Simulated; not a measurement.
# Which axis? Three views of Rb₂SiAs₂

Rb₂SiAs₂ in the orthorhombic space group Ibam; a = 7.225 Å, b = 13.728 Å and c = 6.372 Å. Cell and atoms were relaxed with PBEsol.

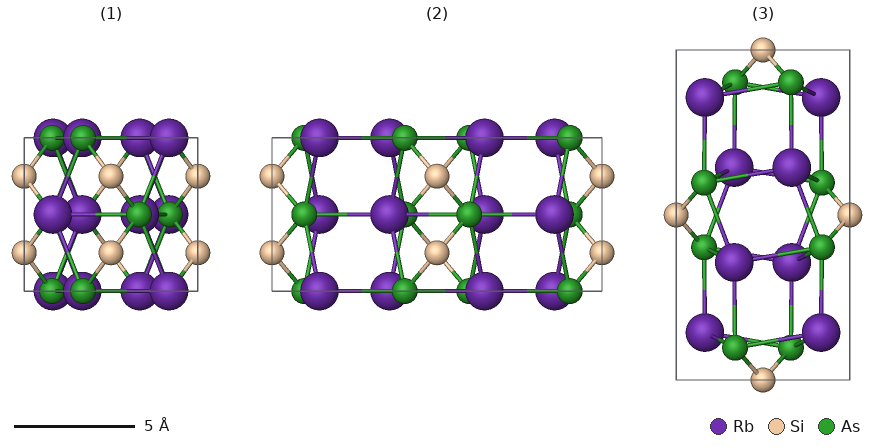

**Panel (1) looks down which axis?** Down b: its outline is spanned by a and c (7.22 by 6.37 Å), which the scale bar confirms.

**Panel (2) looks down which axis?** Down a: its outline is spanned by b and c (13.73 by 6.37 Å), which the scale bar confirms.

**Panel (3) looks down which axis?** Down c: its outline is spanned by a and b (7.22 by 13.73 Å), which the scale bar confirms.

Atoms that lie behind one another merge in such a view: the 32 balls drawn show at 30 places down a, 21 places down b and 20 places down c.

Whether Rb₂SiAs₂ takes this structure at room conditions isn't tested here.

The run (cell relaxation, PBEsol, Rb2SiAs2, 10 atoms, k-mesh 6×6×6, cutoff 420 eV) took 3.9 min on 1 thread of Arm Neoverse V2, shared host.
